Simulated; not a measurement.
# Screening in WO3 (P6/mmm)

Wanted: ε∞ of WO3 (P6/mmm) from perturbation theory, a sum over states and the RPA step of G0W0, with cost.

Calculated with an electronic-structure code; linear response on LDA, plane waves, PAW.

### Step 1. Starting point

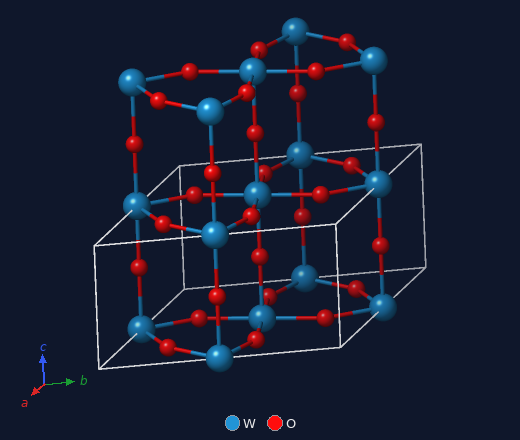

The starting structure, seen slightly off an axis (tungsten blue, oxygen red). 1×1×2 cells are drawn. Some periodic images of atoms are drawn too.

The cell and positions come from the Crystallography Open Database and are kept as given unless a step says otherwise. Spin-orbit coupling is left out unless a step names it. The default PAW set here is soft_2. Its files were made with PBE.

### Step 2. Response to a homogeneous field

ε∞ sets how strongly the crystal screens. Perturbation theory gives it with local fields and without a sum over empty bands.

This step: dielectric response by perturbation theory, LDA, plane waves, PAW.

The input, input.yaml:

```yaml
crystal:
  lattice:
    - [7.298, 0.0, 0.0]
    - [-3.649, 6.3202533968, 0.0]
    - [0.0, 0.0, 3.899]
  atoms:
    - { symbol: W, position: [0.5, 0.0, 0.0] }
    - { symbol: W, position: [0.5, 0.5, 0.0] }
    - { symbol: W, position: [0.0, 0.5, 0.0] }
    - { symbol: O, position: [0.5, 0.0, 0.5] }
    - { symbol: O, position: [0.5, 0.5, 0.5] }
    - { symbol: O, position: [0.0, 0.5, 0.5] }
    - { symbol: O, position: [0.212, 0.424, 0.0] }
    - { symbol: O, position: [0.788, 0.212, 0.0] }
    - { symbol: O, position: [0.576, 0.788, 0.0] }
    - { symbol: O, position: [0.788, 0.576, 0.0] }
    - { symbol: O, position: [0.212, 0.788, 0.0] }
    - { symbol: O, position: [0.424, 0.212, 0.0] }
kpoints:
  mp_grid: { grid: [6, 6, 6] }
hamiltonian:
  xc: lda
scf:
  occupations: { method: fixed }
dielectric: {}
```

Command:

```
$ dft run input.yaml --threads 3 --pin off --max-ram 92160MiB --backend cuda --events-out ev --progress --plain --runs-dir out --devices 1 --max-vram 13GiB
```

Numbers of over 12 decimals in the logs are rounded to 6 here.

Output:

```text
GPUs: using 1 of 1 available (devices: 1).
Engine: dft, x86_64-unknown-linux-gnu
Pseudopotentials: kind: paw
Pseudopotential: W, paw, valence charge 14, recommended cutoff 420 eV (normal), W.paw
Pseudopotential: O, paw, valence charge 6, recommended cutoff 420 eV (normal), O.paw
Functional definition: SPW92
  exchange = slater_x
  correlation = pw_c
device memory: the entry about to start is reckoned to put 3.7 GiB on a device that reports 38.4 GiB free (of which the cap on the GPU budget leaves the run 13.0 GiB)
GPU FFT provider: cuFFT
GPU libraries: cuBLAS 13.8.2, cuFFT 12.4.0, cuSOLVER 12.3.4
Crystal: 12 atoms, lattice volume = 179.842 Å³
Basis set: ecut = 420 eV, 3493 PW (Γ), exchange–correlation on 100×100×54 points (8 copies of the dense FFT grid, shifted against one another)
Bands: 60, of which v1, the nominal top of the filled ones, is band 48 counted from 1 (47 counted from 0)
Symmetry: 24 space group operations
k-points: 68 of 216 (irreducible under 2 space group operations, time reversal used)
Non-local potential: W, projectors of the file, l = 0: 3, l = 1: 2, l = 2: 2, l = 3: 1
Non-local potential: O, projectors of the file, l = 0: 2, l = 1: 2, l = 2: 1
PAW form: soft (Blöchl's): semilocal exchange-correlation on the pseudo side does not see the compensation charge
PAW frozen core: W, regenerated for the run's functional, and the local potential with it (the file was generated under x = pbe(κ = 0.804, μ = 0.219515), c = pbe(β = 0.066725))
PAW frozen core: O, regenerated for the run's functional, and the local potential with it (the file was generated under x = pbe(κ = 0.804, μ = 0.219515), c = pbe(β = 0.066725))
PAW one-centre angular grid: W, 590 points (default); XC on 64 Gauss nodes
PAW one-centre angular grid: O, 110 points (default); XC on 64 Gauss nodes
Initial density: superposition of atomic densities (neutral atoms: chi_scale 0, normalization atom), corrected by the library's trained network
Initial wavefunctions: pseudopotential atomic-orbital guess
GPU buffer pool allocated for 67500 grid points (all kernels)
GPU transforms: local potential and band sums: pruned to the plane-wave sphere, on 50×50×27
Functional: x = slater, c = lda
SCF iter   1: F=—  HF=-35389.710598 eV  |F-HF|=—  |Δ(HF+E_count)|=         —  Δρ=2.04e-2  dr2=7.57e-1  ethr=1.77e-3  ⟨swp⟩=4.8  Hψ=14394  notcnv=0  defer=624
preconditioner: auto → Resta (q_TF=auto, 2.457 Å⁻¹)  ε∞=5.6  [insulator: Δε(μ)=0.172 eV  Ē_g=10.977 eV  n_scr=44 (ndim 8)  ℏωp=23.5 eV  f_vac=0.258  ε∞_Penn≈5.6  vacuum switching on, ρ_ref=8.7e-3 e/Å³]
SCF iter   2: F=—  HF=-35389.584216 eV  |F-HF|=—  |Δ(HF+E_count)|=   1.26e-1  Δρ=9.24e-3  dr2=1.27e-1  ethr=7.88e-4  ⟨swp⟩=2.0  Hψ=6726  notcnv=0  defer=612
SCF iter   3: F=—  HF=-35389.558936 eV  |F-HF|=—  |Δ(HF+E_count)|=   2.53e-2  Δρ=2.28e-3  dr2=5.92e-3  ethr=1.32e-4  ⟨swp⟩=2.0  Hψ=5912  notcnv=0  defer=667
SCF iter   4: F=—  HF=-35389.557994 eV  |F-HF|=—  |Δ(HF+E_count)|=   9.42e-4  Δρ=1.05e-3  dr2=1.80e-3  ethr=6.17e-6  ⟨swp⟩=2.9  Hψ=7088  notcnv=0  defer=675
SCF iter   5: F=—  HF=-35389.557806 eV  |F-HF|=—  |Δ(HF+E_count)|=   1.88e-4  Δρ=2.82e-4  dr2=1.50e-4  ethr=1.87e-6  ⟨swp⟩=2.0  Hψ=5809  notcnv=0  defer=666
SCF iter   6: F=—  HF=-35389.557403 eV  |F-HF|=—  |Δ(HF+E_count)|=   4.04e-4  Δρ=1.12e-4  dr2=3.74e-5  ethr=1.57e-7  ⟨swp⟩=2.0  Hψ=5987  notcnv=0  defer=211
SCF iter   7: F=—  HF=-35389.557394 eV  |F-HF|=—  |Δ(HF+E_count)|=   8.23e-6  Δρ=5.20e-5  dr2=7.89e-6  ethr=3.89e-8  ⟨swp⟩=1.5  Hψ=3951  notcnv=0  defer=208
SCF iter   8: F=—  HF=-35389.557595 eV  |F-HF|=—  |Δ(HF+E_count)|=   2.00e-4  Δρ=5.22e-6  dr2=4.29e-8  ethr=8.22e-9  ⟨swp⟩=2.8  Hψ=6619  notcnv=0  defer=208
SCF iter   9: F=—  HF=-35389.557595 eV  |F-HF|=—  |Δ(HF+E_count)|=   2.01e-8  Δρ=1.57e-6  dr2=3.51e-9  ethr=4.47e-11  ⟨swp⟩=2.2  Hψ=6630  notcnv=0  defer=208
SCF iter  10: F=—  HF=-35389.557595 eV  |F-HF|=—  |Δ(HF+E_count)|=  4.00e-10  Δρ=2.19e-7  dr2=1.86e-10  ethr=3.66e-12  ⟨swp⟩=2.0  Hψ=6320  notcnv=0  defer=208
SCF iter  11: F=-35389.557595 eV  HF=-35389.557595 eV  |F-HF|=1.46e-11  |Δ(HF+E_count)|=  2.18e-11  Δρ=9.13e-8  dr2=3.64e-11  ethr=1.00e-12  ⟨swp⟩=11.1  Hψ=11951  notcnv=0
SCF 1 converged in 11 iterations: F = -35389.557595 eV  dr2 = 3.64e-11
  greatest PAW one-centre occupation: 1.000 electrons in one spin orbital (limit 2), on the W atom at site 2 (counted from 0), in its partial waves of l = 0
the response reads at least the filled bands of the reference SCF and the lowest empty band at each k-point, and that SCF's band table does not vouch for those bands. The notice of the band table in this run's record says why
device memory: the entry about to start is reckoned to put 0.1 GiB (of the 0.3 GiB reckoned in all, the device holds 0.3 GiB already) on a device that reports 36.3 GiB free (of which the cap on the GPU budget leaves the run 12.8 GiB)
device memory: the entry about to start is reckoned to put 3.3 GiB (of the 3.5 GiB reckoned in all, the device holds 0.3 GiB already) on a device that reports 36.2 GiB free (of which the cap on the GPU budget leaves the run 12.8 GiB)
DFPT response loops at Γ: preconditioner auto → none (the input reference at scf.mixing.eps_inf says where Resta's filter doesn't serve); β = 0.50; Broyden in place of MSR1
── the response to a field inside a basis, on 10×10×16 k-points: an SCF that follows is theirs, and a resumed run solves both again ──
device memory: the entry about to start is reckoned to put 1.8 GiB on a device that reports 40.3 GiB free (of which the cap on the GPU budget leaves the run 12.8 GiB)
GPU FFT provider: cuFFT
GPU libraries: cuBLAS 13.8.2, cuFFT 12.4.0, cuSOLVER 12.3.4
Bands: 49, of which v1, the nominal top of the filled ones, is band 48 counted from 1 (47 counted from 0)
k-points: 240 of 1600 (irreducible under 8 space group operations)
Initial density: handed on by an earlier stage of this run
Initial wavefunctions: pseudopotential atomic-orbital guess (no wavefunctions were taken with the density)
GPU buffer pool allocated for 67500 grid points (all kernels)
GPU transforms: band sums: pruned to the plane-wave sphere, on 50×50×27
Eigensolver: Dense (240 Hₖ)
SCF iter   1: F=—  HF=-35389.272404 eV  |F-HF|=—  |Δ(HF+E_count)|=         —  Δρ=5.82e-4  dr2=2.68e-4  ethr=1.00e-1
preconditioner: auto → Resta (q_TF=auto, 2.457 Å⁻¹)  ε∞=8.3  [insulator: Δε(μ)=0.609 eV  Ē_g=8.709 eV  n_scr=44 (ndim 8)  ℏωp=23.5 eV  f_vac=0.248  ε∞_Penn≈8.3  vacuum switching on, ρ_ref=5.5e-3 e/Å³]
SCF iter   2: F=—  HF=-35389.272404 eV  |F-HF|=—  |Δ(HF+E_count)|=   3.33e-7  Δρ=3.22e-4  dr2=6.92e-5  ethr=2.80e-7
SCF iter   3: F=—  HF=-35389.272409 eV  |F-HF|=—  |Δ(HF+E_count)|=   5.46e-6  Δρ=1.51e-4  dr2=2.54e-5  ethr=7.21e-8
SCF iter   4: F=—  HF=-35389.272409 eV  |F-HF|=—  |Δ(HF+E_count)|=   1.30e-7  Δρ=1.93e-5  dr2=1.37e-6  ethr=2.65e-8
SCF iter   5: F=—  HF=-35389.272409 eV  |F-HF|=—  |Δ(HF+E_count)|=   2.77e-7  Δρ=2.48e-5  dr2=1.15e-6  ethr=1.43e-9
SCF iter   6: F=-35389.272409 eV  HF=-35389.272409 eV  |F-HF|=1.42e-8  |Δ(HF+E_count)|=   1.68e-7  Δρ=5.23e-6  dr2=9.68e-8  ethr=1.19e-9
SCF 1 converged in 6 iterations: F = -35389.272409 eV  dr2 = 9.68e-8
device memory: the entry about to start is reckoned to put 0.1 GiB (of the 1.5 GiB reckoned in all, the device holds 1.4 GiB already) on a device that reports 38.3 GiB free (of which the cap on the GPU budget leaves the run 11.7 GiB)
device memory: the entry about to start is reckoned to put 9.1 GiB on a device that reports 39.6 GiB free (of which the cap on the GPU budget leaves the run 12.6 GiB)
DFPT response loops at Γ: mixed as the last ones told, above
WARN: field response: inside a basis, on 10×10×16 points, no mesh in reach settles it: take ε∞, Z* and everything formed from them with what they may err, as stated (eps_inf_uncertainty, zstar_uncertainty_e), and compare with field_mesh: kpoints on a denser kpoints.mp_grid
SCF converged after 11 iterations
Free energy (F): -35389.557595 eV
Harris-Foulkes:  -35389.557595 eV  (|F-HF|=1.46e-11)
Internal energy: -35389.557595 eV  (E = F + TS)
E sigma→0 (E₀):  -35389.557595 eV
Fermi energy:    4.621009 eV
--- Per-component energies (eV) ---
  E_band       = -1188.137499
  E_kinetic    = 2897.584679
  E_local      = -10065.971600  (includes V_loc(G=0)·N_el)
  E_nonlocal   = 457.256689
  E_hartree    = 3888.935375
  E_xc         = -1435.003908
  E_vxc        = -1539.134756  (∫ρ·V_xc dr)
  E_paw        = -26248.696800  (= ΣΔE_a)
  E_vpaw       = -715.765950  (= ΣTr[D̂ρ^β])
  E_aug_tail   = 0.022445  (compensation charges beyond the density's cutoff)
  E_ewald      = -4885.406227
  E_core_change = 1.721752  (= ΣΔE_core)
  E_smearing   = -0.000000  (= −TS)
  E_closure    = 0.000000  (closes the sum)
  Σ components = -35389.557595   (vs F -35389.557595, Δ=0.00e0)
--- Band table (eV; the first three rows and the last of 68) ---
  k-point 0: bands = [... 44 lower, 3.5384, 3.6889, 3.7336, 3.7336, 5.1356, 5.2542, 5.2542, 7.0085, ... 8 higher]
  k-point 1: bands = [... 44 lower, 3.3264, 3.5687, 3.5998, 3.5998, 6.2388, 6.3215, 6.3215, 7.0173, ... 8 higher]
  k-point 2: bands = [... 44 lower, 3.3280, 4.2831, 4.3593, 4.3593, 7.0309, 7.0309, 7.6986, 7.7582, ... 8 higher]
  k-point 67: bands = [... 44 lower, 3.6194, 3.6379, 3.7659, 3.8700, 6.4420, 6.9050, 7.1419, 7.5616, ... 8 higher]
--- Dielectric response (ions clamped): 3 representative field directions + reference, inside a basis on a mesh of 1600 k-points (Σ response iterations 15) ---
  ε∞ (high-frequency dielectric tensor):
        7.370351     0.000000     0.000000
        0.000000     7.370351     0.000000
        0.000000     0.000000     9.564236
  Born effective charges Z* (e; rows j = field, columns β = displacement):
    site 0:
         8.74686   -0.00000    0.00000
         0.00000   14.52681    0.00000
         0.00000    0.00000   13.51236
    site 1:
        13.08183   -2.50279    0.00000
        -2.50279   10.19185    0.00000
         0.00000    0.00000   13.51236
    site 2:
        13.08183    2.50279    0.00000
         2.50279   10.19185    0.00000
         0.00000    0.00000   13.51236
    site 3:
        -1.21175   -0.00000    0.00000
         0.00000   -1.96715    0.00000
         0.00000    0.00000   -9.82781
    site 4:
        -1.77830    0.32710    0.00000
         0.32710   -1.40060    0.00000
         0.00000    0.00000   -9.82781
    site 5:
        -1.77830   -0.32710    0.00000
        -0.32710   -1.40060    0.00000
         0.00000    0.00000   -9.82781
    site 6:
        -8.74911   -0.00000    0.00000
         0.00000   -1.29827    0.00000
         0.00000    0.00000   -1.84227
    site 7:
        -3.16098   -3.22631    0.00000
        -3.22631   -6.88640    0.00000
         0.00000    0.00000   -1.84227
    site 8:
        -3.16098    3.22631    0.00000
         3.22631   -6.88640    0.00000
         0.00000    0.00000   -1.84227
    site 9:
        -8.74911   -0.00000    0.00000
         0.00000   -1.29827    0.00000
         0.00000    0.00000   -1.84227
    site 10:
        -3.16098   -3.22631    0.00000
        -3.22631   -6.88640    0.00000
         0.00000    0.00000   -1.84227
    site 11:
        -3.16098    3.22631    0.00000
         3.22631   -6.88640    0.00000
         0.00000    0.00000   -1.84227
  Z* charge neutrality: 7.316e-3 e pre-enforcement
  solved inside a basis spanned on kpoints, on 10×10×16 k-points, which do not settle them: ε∞ is read to err by 1.5e-1, Z* by 2.0e-1 e (field_mesh: kpoints solves on kpoints); Z* is corrected for what the basis lacks
```

Wall time 2 min (1 × NVIDIA H100 80GB HBM3 (shared by 6 runs) with 3 threads of AMD EPYC 7R13 (Zen 3), shared host); peak memory 9.3 GiB; 4.7 min of CPU time.

This step gave:

```
stated error of ε∞ : 0.15
```

One over ε∞ averages 0.13, well under the quarter of exact exchange in PBE0, which by this rule of thumb may open the gap too far.

High-frequency dielectric tensor:

```
7.37 0.00 0.00
0.00 7.37 0.00
0.00 0.00 9.56
```

Born effective charge (e), principal values of the symmetric part by kind of site:

```csv
atom,atoms with these values,low,middle,high,mean
W1,3,8.75,13.51,14.53,12.26
O4,3,-9.83,-1.97,-1.21,-4.34
O7,6,-8.75,-1.84,-1.30,-3.96
```

In full for W1:

```
 8.75  0.00  0.00
 0.00 14.53  0.00
 0.00  0.00 13.51
```

### Step 3. Independent-particle spectrum

The independent-particle spectrum shows where the oscillator strength lies, before excitons and local fields.

This step: independent-particle optics on LDA, plane waves, PAW.

Changes to input.yaml since step 2:

```diff
@@ -24,2 +24,4 @@
   occupations: { method: fixed }
-dielectric: {}
+  n_extra_bands: 123
+output:
+  optics: { e_range: [0, 25], de: 0.1, sigma: 0.2 }
```

Output:

```text
[...]
GPUs: using 1 of 1 available (devices: 1).
[...]
GPU FFT provider: cuFFT
GPU libraries: cuBLAS 13.8.2, cuFFT 12.4.0, cuSOLVER 12.3.4
Crystal: 12 atoms, lattice volume = 179.842 Å³
Basis set: ecut = 420 eV, 3493 PW (Γ)
Bands: 171, of which v1, the nominal top of the filled ones, is band 48 counted from 1 (47 counted from 0)
Symmetry: 24 space group operations
[...]
k-points: 28 of 216
[...]
GPU buffer pool allocated for 67500 grid points (all kernels)
[...]
SCF iter   1: F=—  HF=-35389.709527 eV  |F-HF|=—  |Δ(HF+E_count)|=         —  Δρ=2.05e-2  dr2=7.59e-1  ethr=1.77e-3  ⟨swp⟩=4.0  Hψ=16796  notcnv=0  defer=3304
[...]
SCF iter  12: F=-35389.557590 eV  HF=-35389.557590 eV  |F-HF|=0.00e0  |Δ(HF+E_count)|=  7.28e-12  Δρ=3.09e-8  dr2=1.49e-12  ethr=1.00e-12  ⟨swp⟩=13.2  Hψ=37923  notcnv=0
SCF 1 converged in 12 iterations: F = -35389.557590 eV  dr2 = 1.49e-12
[...]
Optics k sum: 0 of 28 k-points
Optics k sum: 2 of 28 k-points
[...]
Optics k sum: 28 of 28 k-points
[...]
SCF converged after 12 iterations
Free energy (F): -35389.557590 eV
[...]
Internal energy: -35389.557590 eV  (E = F + TS)
E sigma→0 (E₀):  -35389.557590 eV
Fermi energy:    4.621006 eV
[...]
--- Band table (eV; the first three rows and the last of 28) ---
  k-point 0: bands = [... 44 lower, 3.5384, 3.6889, 3.7336, 3.7336, 5.1356, 5.2542, 5.2542, 7.0085, ... 119 higher]
  k-point 1: bands = [... 44 lower, 3.3264, 3.5687, 3.5998, 3.5998, 6.2388, 6.3215, 6.3215, 7.0173, ... 119 higher]
  k-point 2: bands = [... 44 lower, 3.3280, 4.2831, 4.3593, 4.3593, 7.0309, 7.0309, 7.6986, 7.7582, ... 119 higher]
  k-point 27: bands = [... 44 lower, 3.7856, 4.3151, 4.4048, 4.4048, 7.0879, 8.5835, 8.5835, 8.6097, ... 119 higher]
```

Wall time 2.2 min (1 × NVIDIA H100 80GB HBM3 (shared by 6 runs) with 3 threads); peak memory 2.8 GiB; 5.1 min of CPU time.

This step gave:

```yaml
eps_infinity_without_local_fields_xx_yy_zz: 7.750, 7.750, 9.872
electrons_in_the_f_sum_xx_yy_zz: 74.00, 74.00, 74.11
bands_in_the_explicit_sum_the_static_value_is_completed_to_all_bands: 171
```

The sum gives ε∞ = 7.75 and 9.87 without local fields.

The ε₂ has structure finer than the step of the table below, so its rows give means over 2 eV, whole bins alone (the curve runs from 0 to 25 eV). Peaks (eV: height): xx=yy 3.8: 15.5, 10.2: 3.74; zz 1.7: 12.3, 8.4: 5.20.

Independent particles, no local fields, Gaussian width 0.2 eV. ε₂ against photon energy; means over each step:

| photon energy (eV) | xx=yy | zz |
| --- | --- | --- |
| 2 | 2.63 | 7.45 |
| 4 | 10.3 | 6.25 |
| 6 | 1.97 | 1.90 |
| 8 | 1.45 | 3.70 |
| 10 | 2.81 | 2.29 |
| 12 | 1.80 | 1.24 |
| 14 | 1.52 | 1.28 |
| 16 | 1.21 | 1.07 |
| 18 | 1.22 | 0.982 |
| 20 | 1.46 | 1.46 |
| 22 | 0.925 | 0.984 |
| 24 | 0.736 | 0.842 |

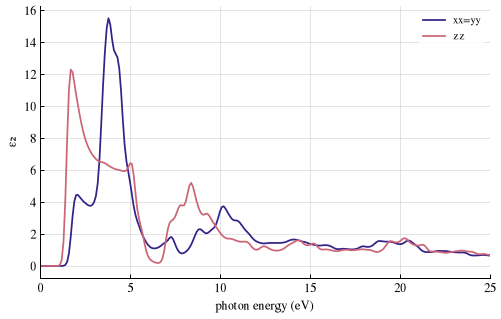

ε₂, plotted against photon energy.

(Part 1 of 2 ends here.)

[Paths, hosts, dates, memory and timing lines, banners, echoed tables and standing remarks are left out of the program output.]

[Logs are printed without paths, hosts, clocks, repeated set-up lines and the standing remarks that a program may print on its own settings, such as how far it seeks lower states.]

[Runs of the session that timed out or met a known fault of the program may be left out.]

[Cells called generated may have been cut or substituted from an entry of the Crystallography Open Database or the Materials Project.]

[Hosts, paths, dates, database ids (printed as entryN), source tags and the programs' standing remarks are cut or masked in the printed files.]
